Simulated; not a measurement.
# Zr: Eliashberg function

Zirconium (Zr), hexagonal, space group P6₃/mmc (No. 194); a = 3.231 Å and c = 5.182 Å. Computed with PBE: phonons by linear response on 3 × 3 × 2 wavevectors.

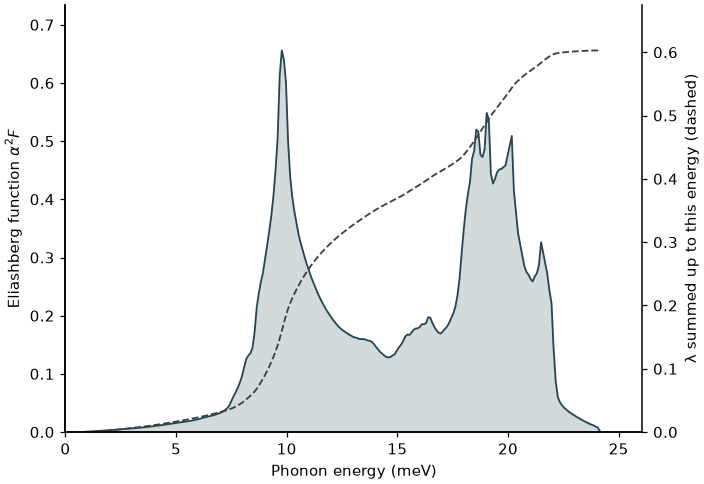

α²F counts the phonons at each energy, weighted by how strongly they scatter electrons at the Fermi level; λ is twice the integral of α²F(ω)/ω. The dashed line ends at λ = 0.60. Phonons under 12.1 meV supply half of it. The logarithmic mean of the phonon energies, weighted by the coupling, is 12.4 meV. With μ* = 0.1 for the Coulomb repulsion the Allen–Dynes formula turns these numbers into a superconducting transition near 3 K, an estimate that depends strongly on λ and μ*. The measured transition lies at 0.61 K.

Cost of the run (DFPT phonons and electron-phonon coupling, PBE, Zr, 2 atoms, k-mesh 15×15×8, cutoff 789.1 eV, q-mesh 3×3×2): 4.5 min of wall time on 16 threads of Arm Neoverse V1, shared host.
